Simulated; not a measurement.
# Relaxation around an Al vacancy in Al₂ZnS₄

An Al vacancy in Al₂ZnS₄, a crystal with space group Fd3̄m: neutral, in a supercell of 55 atoms whose total spin moment was set to 1 μB. The atoms were relaxed with PBEsol.

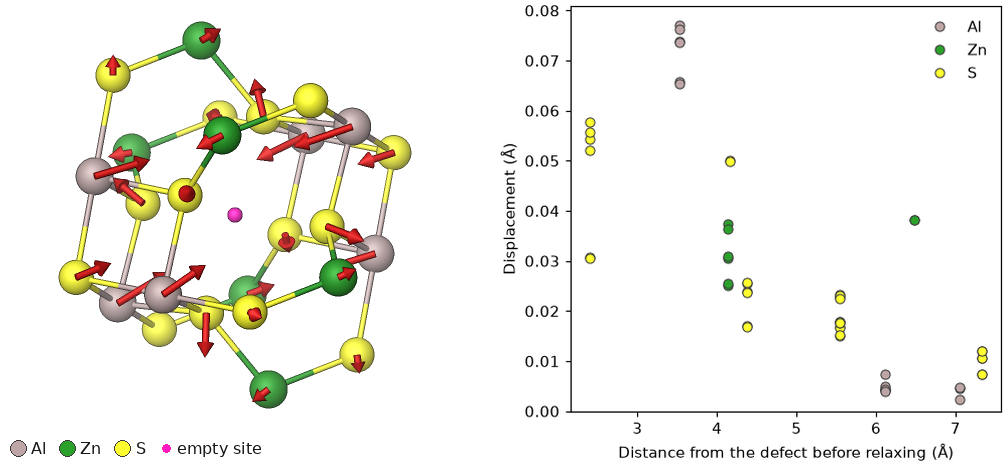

Left: the surroundings of the defect before relaxing, with arrows 19 times as long as the displacements. Right: how far each atom moves.

The nearest neighbours of the empty site are six S. Their distance from it grows from 2.41 to 2.45 Å on average. The largest displacement is 0.08 Å; beyond 5.0 Å, half the shortest distance between a defect and its periodic image, no atom moves by more than 0.04 Å.

The run (relaxation of atoms, PBEsol, spin-polarised, Al15Zn8S32, 55 atoms, k-mesh 1×1×1, cutoff 420 eV) took 93 s on 4 threads of Arm Neoverse V2, shared host.
